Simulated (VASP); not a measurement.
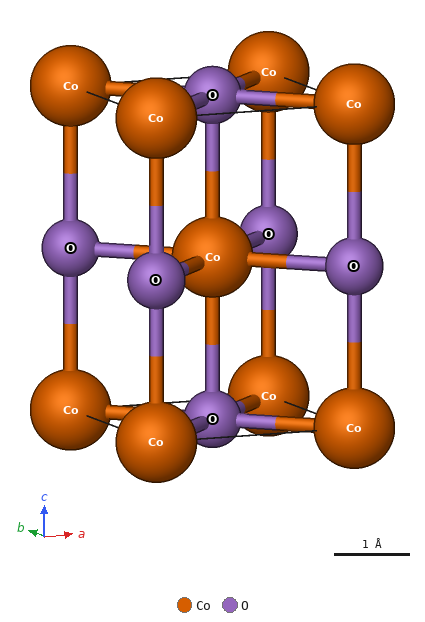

Fig. 1: The starting structure (ball-and-stick view of the cell of the calculation, seen slightly off an axis). An atom can appear more than once, as a periodic image. Near neighbours in the periodic cell (some may lie outside the picture): Co has 6 O at 2.04 to 2.19 Å; O has 6 Co at 2.04 to 2.19 Å.

Geometry relaxation, with input and output: CoO (part 1 of 3)

System: CoO (I4/mmm, 4 atoms in the cell).
Method: Kohn-Sham DFT of a periodic cell, PBE, VASP PAW PBE potentials, recommended, spin-polarised (VASP 6.6.1).

The structure derives from an entry of the Crystallography Open Database.

## OSZICAR
```
N       E                     dE             d eps       ncg     rms          rms(c)
DAV:   1     0.257124151609E+03    0.25712E+03   -0.14516E+04   464   0.196E+03
DAV:   2     0.552203982062E+00   -0.25657E+03   -0.23805E+03   483   0.402E+02
DAV:   3    -0.296173829604E+02   -0.30170E+02   -0.28988E+02   502   0.157E+02
DAV:   4    -0.307445601994E+02   -0.11272E+01   -0.11108E+01   563   0.316E+01
DAV:   5    -0.307986771491E+02   -0.54117E-01   -0.53453E-01   581   0.576E+00    0.239E+01
DAV:   6    -0.287668886059E+02    0.20318E+01   -0.62679E+01   608   0.109E+02    0.250E+01
DAV:   7    -0.260696442870E+02    0.26972E+01   -0.15923E+01   660   0.735E+01    0.911E+00
DAV:   8    -0.262240442152E+02   -0.15440E+00   -0.14224E+00   493   0.109E+01    0.487E+00
DAV:   9    -0.262206827914E+02    0.33614E-02   -0.12211E-01   612   0.532E+00    0.197E+00
DAV:  10    -0.262528711258E+02   -0.32188E-01   -0.43936E-02   582   0.326E+00    0.917E-01
DAV:  11    -0.262644991102E+02   -0.11628E-01   -0.94522E-03   614   0.123E+00    0.354E-01
DAV:  12    -0.262644095248E+02    0.89585E-04   -0.16059E-03   621   0.514E-01    0.144E-01
DAV:  13    -0.262644376270E+02   -0.28102E-04   -0.27482E-04   613   0.203E-01    0.624E-02
DAV:  14    -0.262644674114E+02   -0.29784E-04   -0.41604E-05   573   0.830E-02    0.203E-02
DAV:  15    -0.262644709776E+02   -0.35662E-05   -0.79309E-06   612   0.314E-02    0.635E-03
DAV:  16    -0.262644714387E+02   -0.46104E-06   -0.10572E-06   592   0.128E-02    0.268E-03
DAV:  17    -0.262644715384E+02   -0.99762E-07   -0.10485E-07   304   0.420E-03
   1 F= -.26264472E+02 E0= -.26264472E+02  d E =-.262645E+02  mag=    -0.0000
       N       E                     dE             d eps       ncg     rms          rms(c)
DAV:   1    -0.262645305698E+02   -0.59131E-04   -0.13701E-03   528   0.484E-01    0.560E-02
DAV:   2    -0.262644788729E+02    0.51697E-04   -0.18752E-04   544   0.180E-01    0.258E-02
DAV:   3    -0.262644750549E+02    0.38181E-05   -0.14222E-05   572   0.374E-02    0.168E-02
DAV:   4    -0.262644740232E+02    0.10317E-05   -0.13843E-06   582   0.227E-02    0.605E-03
DAV:   5    -0.262644734182E+02    0.60492E-06   -0.47526E-07   499   0.852E-03    0.193E-03
DAV:   6    -0.262644733940E+02    0.24238E-07   -0.57068E-08   273   0.424E-03
   2 F= -.26264473E+02 E0= -.26264473E+02  d E =-.185557E-05  mag=     0.0000
       N       E                     dE             d eps       ncg     rms          rms(c)
DAV:   1    -0.262644801813E+02   -0.67630E-05   -0.15714E-04   528   0.163E-01    0.188E-02
DAV:   2    -0.262644745433E+02    0.56379E-05   -0.21358E-05   544   0.602E-02    0.872E-03
DAV:   3    -0.262644741930E+02    0.35035E-06   -0.15687E-06   572   0.121E-02    0.565E-03
DAV:   4    -0.262644741161E+02    0.76901E-07   -0.13042E-07   324   0.764E-03
   3 F= -.26264474E+02 E0= -.26264474E+02  d E =-.257765E-05  mag=     0.0000
       N       E                     dE             d eps       ncg     rms          rms(c)
DAV:   1    -0.262644765514E+02   -0.23585E-05   -0.63224E-05   528   0.104E-01    0.119E-02
DAV:   2    -0.262644740911E+02    0.24603E-05   -0.89477E-06   544   0.406E-02    0.543E-03
DAV:   3    -0.262644738969E+02    0.19420E-06   -0.74714E-07   512   0.925E-03    0.352E-03
DAV:   4    -0.262644738348E+02    0.62138E-07   -0.61698E-08   270   0.545E-03
   4 F= -.26264474E+02 E0= -.26264474E+02  d E =-.229636E-05  mag=     0.0000
       N       E                     dE             d eps       ncg     rms          rms(c)
DAV:   1    -0.262644745655E+02   -0.66861E-06   -0.15653E-05   528   0.521E-02    0.585E-03
DAV:   2    -0.262644740376E+02    0.52794E-06   -0.22471E-06   544   0.207E-02    0.265E-03
DAV:   3    -0.262644740120E+02    0.25608E-07   -0.14314E-07   299   0.498E-03
   5 F= -.26264474E+02 E0= -.26264474E+02  d E =-.247356E-05  mag=     0.0000
       N       E                     dE             d eps       ncg     rms          rms(c)
DAV:   1    -0.262644742061E+02   -0.16845E-06   -0.33753E-06   480   0.233E-02    0.322E-03
DAV:   2    -0.262644740801E+02    0.12592E-06   -0.46654E-07   406   0.101E-02    0.163E-03
DAV:   3    -0.262644740780E+02    0.21805E-08   -0.12162E-07   280   0.484E-03
   6 F= -.26264474E+02 E0= -.26264474E+02  d E =-.253952E-05  mag=    -0.0000
```

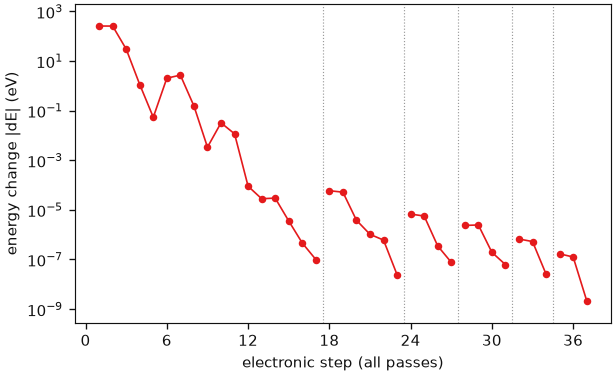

Fig. 2: Convergence of the self-consistent field: energy change |dE| against the electronic step. Each stretch between dotted lines is the SCF of one geometry step of a relaxation. The 6 ionic steps take 3 to 17 electronic steps each. The density is held fixed in the first few steps, and dE rises again when its update begins.

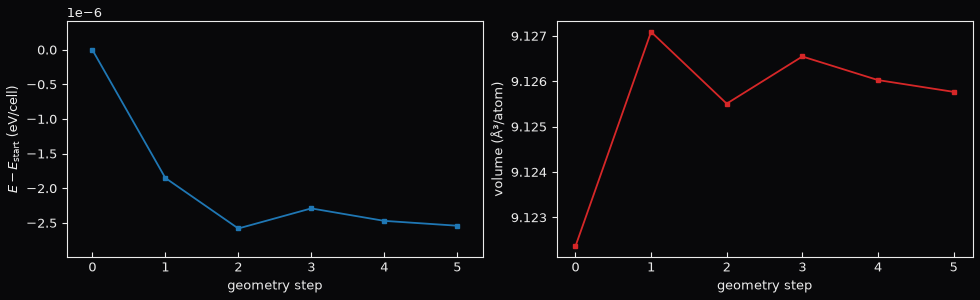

Fig. 3: Progress of the relaxation, step by step (steps are counted from 0). The atoms keep their places (all moves are under 0.005 Å). The cell stays as it was. The space group stays I4/mmm (No. 139). Over 5 geometry steps the energy falls by next to nothing (0.0 meV per cell of the calculation). All forces vanish by symmetry, so only the cell relaxes. (Atoms are counted from 1 in the order of the input.)

## Parts of OUTCAR
```
SYSTEM = CoO
   EDIFF = 1E-7
   EDIFFG = -0.002
   ENCUT = 520
   GGA = PE
   IBRION = 2
   ISIF = 3
   ISMEAR = 0
   ISPIN = 2
   LASPH = .True.
   LORBIT = 11
   LREAL = .False.
   NELM = 150
   NSW = 80
   PREC = Accurate

 ion  position               nearest neighbor table
   1  0.000  0.000  0.000-   4 2.04   4 2.04   4 2.04   4 2.04   3 2.19   3 2.19   2 3.00   2 3.00
                             2 3.00   2 3.00   2 3.00   2 3.00   2 3.00   2 3.00
   2  0.500  0.500  0.500-   3 2.04   3 2.04   3 2.04   3 2.04   4 2.19   4 2.19   1 3.00   1 3.00
                             1 3.00   1 3.00   1 3.00   1 3.00   1 3.00   1 3.00
   3  0.000  0.000  0.500-   2 2.04   2 2.04   2 2.04   2 2.04   1 2.19   1 2.19
   4  0.500  0.500  0.000-   1 2.04   1 2.04   1 2.04   1 2.04   2 2.19   2 2.19

  LATTYP: Found a simple tetragonal cell.
 ALAT       =     2.8833125151
 C/A-ratio  =     1.5222715503

  Lattice vectors:

 A1 = (   0.0000000000,   2.0388098317,  -2.0388098317)
 A2 = (   0.0000000000,   2.0388098317,   2.0388098317)
 A3 = (   4.3891846123,   0.0000000000,   0.0000000000)

Analysis of symmetry for initial positions (statically):
=====================================================================
 Subroutine PRICEL returns following result:

  LATTYP: Found a body centered tetragonal cell.
 ALAT       =     2.8833125151
 C/A-ratio  =     1.5222715503

  Lattice vectors:

 A1 = (  -2.1945923062,   0.0000000000,  -2.0388098317)
 A2 = (  -2.1945923062,   0.0000000000,   2.0388098317)
 A3 = (   2.1945923062,   2.0388098317,   0.0000000000)

   2 primitive cells build up your supercell.

 Routine SETGRP: Setting up the symmetry group for a
 simple tetragonal supercell.

 Subroutine GETGRP returns: Found 16 space group operations
 (whereof 16 operations were pure point group operations)
 out of a pool of 16 trial point group operations.

The static configuration has the point symmetry D_4h.

Analysis of symmetry for dynamics (positions and initial velocities):
=====================================================================
 Subroutine PRICEL returns following result:

  LATTYP: Found a body centered tetragonal cell.
 ALAT       =     2.8833125151
 C/A-ratio  =     1.5222715503

  Lattice vectors:

 A1 = (  -2.1945923062,   0.0000000000,  -2.0388098317)
 A2 = (  -2.1945923062,   0.0000000000,   2.0388098317)
 A3 = (   2.1945923062,   2.0388098317,   0.0000000000)

   2 primitive cells build up your supercell.

 Routine SETGRP: Setting up the symmetry group for a
 simple tetragonal supercell.

 Subroutine GETGRP returns: Found 16 space group operations
 (whereof 16 operations were pure point group operations)
 out of a pool of 16 trial point group operations.

The dynamic configuration has the point symmetry D_4h.

Analysis of structural, dynamic, and magnetic symmetry:
=====================================================================
 Subroutine PRICEL returns following result:

  LATTYP: Found a body centered tetragonal cell.
 ALAT       =     2.8833125151
 C/A-ratio  =     1.5222715503

  Lattice vectors:

 A1 = (  -2.1945923062,   0.0000000000,  -2.0388098317)
 A2 = (  -2.1945923062,   0.0000000000,   2.0388098317)
 A3 = (   2.1945923062,   2.0388098317,   0.0000000000)

   2 primitive cells build up your supercell.

 Routine SETGRP: Setting up the symmetry group for a
 simple tetragonal supercell.

 Subroutine GETGRP returns: Found 16 space group operations
 (whereof 16 operations were pure point group operations)
 out of a pool of 16 trial point group operations.

The overall configuration has the point symmetry D_4h.

 Subroutine INISYM returns: Found 16 space group operations
 (whereof 16 operations are pure point group operations),
 and found     2 'primitive' translations

----------------------------------------------------------------------------------------

                                     Primitive cell

  volume of cell :      18.2447

  direct lattice vectors                    reciprocal lattice vectors
    -2.194592306  0.000000000 -2.038809832    -0.227832750  0.245241117 -0.245241117
    -2.194592306  0.000000000  2.038809832    -0.227832750  0.245241117  0.245241117
     2.194592306  2.038809832  0.000000000     0.000000000  0.490482234  0.000000000

  length of vectors
     2.995493435  2.995493435  2.995493435     0.414962857  0.414962857  0.490482234

  position of ions in fractional coordinates (direct lattice)
     0.000000000  0.000000000  0.000000000
     0.500000000  0.500000000  0.000000000

  ion indices of the primitive-cell ions
   primitive index   ion index
                 1           1
                 2           3

----------------------------------------------------------------------------------------

 KPOINTS: k-points

Automatic generation of k-mesh.
 Grid dimensions read from file:
 generate k-points for:    2    2    2

 Generating k-lattice:

  Cartesian coordinates                     Fractional coordinates (reciprocal lattice)
     0.000000000  0.122620558 -0.122620558     0.500000000  0.000000000  0.000000000
     0.000000000  0.122620558  0.122620558     0.000000000  0.500000000  0.000000000
     0.113916375  0.000000000  0.000000000     0.000000000  0.000000000  0.500000000

  Length of vectors
     0.173411657  0.173411657  0.113916375

  Shift w.r.t. Gamma in fractional coordinates (k-lattice)
     0.000000000  0.000000000  0.000000000

 Subroutine IBZKPT returns following result:
 ===========================================

 Found      6 irreducible k-points:

 Following reciprocal coordinates:
            Coordinates               Weight
  0.000000  0.000000  0.000000      1.000000
  0.500000  0.000000  0.000000      2.000000
  0.500000  0.500000  0.000000      1.000000
  0.000000  0.000000  0.500000      1.000000
  0.500000  0.000000  0.500000      2.000000
  0.500000  0.500000  0.500000      1.000000
   k-points           NKPTS =      6   k-points in BZ     NKDIM =      6   number of bands    NBANDS=     19
   number of dos      NEDOS =    301   number of ions     NIONS =      4
   total plane-waves  NPLWV =  20736
   dimension x,y,z NGX =    24 NGY =   24 NGZ =   36
   dimension x,y,z NGXF=    48 NGYF=   48 NGZF=   72
   ions per type =               2   2
   NGX,Y,Z   is equivalent  to a cutoff of  13.84, 13.84, 13.64 a.u.
   NGXF,Y,Z  is equivalent  to a cutoff of  27.68, 27.68, 27.27 a.u.
 SYSTEM =  CoO
   PREC   = accura    normal or accurate (medium, high low for compatibility)
   ISTART =      0    job   : 0-new  1-cont  2-samecut
   ICHARG =      2    charge: 1-file 2-atom 10-const
   ISPIN  =      2    spin polarized calculation?
   LNONCOLLINEAR =      F non collinear calculations
   LSORBIT =      F    spin-orbit coupling
   LASPH  =      T    aspherical Exc in radial PAW
   ENCUT  =  520.0 eV  38.22 Ry    6.18 a.u.   5.36  5.36  8.16*2*pi/ulx,y,z
   NELM   =    150;   NELMIN=  2; NELMDL= -5     # of ELM steps
   EDIFF  = 0.1E-06   stopping-criterion for ELM
   LREAL  =      F    real-space projection
   EDIFFG = -.2E-02   stopping-criterion for IOM
   NSW    =     80    number of steps for IOM
   IBRION =      2    ionic relax: 0-MD 1-quasi-New 2-CG
   NFREE  =      1    steps in history (QN), initial steepest desc. (CG)
   ISIF   =      3    stress and relaxation
   ISYM   =      2    0-nonsym 1-usesym 2-fastsym
   POTIM  = 0.5000    time-step for ionic-motion
   TEBEG  =    0.0;   TEEND  =   0.0 temperature during run
   PSTRESS=    0.0 pullay stress
   NELECT =      30.0000    total number of electrons
   NUPDOWN=      -1.0000    fix difference up-down
   EMIN   =  10.00;   EMAX   =-10.00  energy-range for DOS
   EFERMI =   0.00;   METHOD = LEGACY
   ISMEAR =     0;   SIGMA  =   0.02  broadening in eV -4-tet -1-fermi 0-gaus
   EFERMI_NEDOS =   21; number of points for ismear=-14 and -15
   IALGO  =     38    algorithm
   IMIX   =      4    mixing-type and parameters
     AMIX     =   0.40;   BMIX     =  1.00
     AMIX_MAG =   1.60;   BMIX_MAG =  1.00
  volume/ion in A,a.u.               =       9.12        61.56
  Fermi-wavevector in a.u.,A,eV,Ry     =   1.533650  2.898178 32.002008  2.352081
  Thomas-Fermi vector in A             =   2.640687
   LORBIT       =     11    0 simple, 1 ext, 2 COOP (PROOUT), +10 PAW based schemes
   GGA     = PE    functional components
   LHFCALC =     F    Hartree Fock is set to
   AEXX    =    0.0000 exact exchange contribution
   IVDW    =     0    specifies the selected vdW correction
   LEPSILON=     F    determine dielectric tensor
   LRPA    =     F    only Hartree local field effects (RPA)
 conjugate gradient relaxation of ions
 spin polarized calculation
 Gauss-broadening in eV      SIGMA  =   0.02
  energy-cutoff  :      520.00
  volume of cell :       36.49
 maximum number of plane-waves:      1000
 NGX is ok and might be reduce to    24
   NGX = 11   NGY = 11   NGZ = 17

--------------------------------------- Ionic step        1  -------------------------------------------
```

The PBE cell relaxation behind this (4 atoms in its input) needed 30 s on one MPI rank of Intel Xeon Platinum 8488C (Sapphire Rapids). The command was `mpirun -np 1 vasp_std > vasp.out`. The host was shared, so the time is rough.
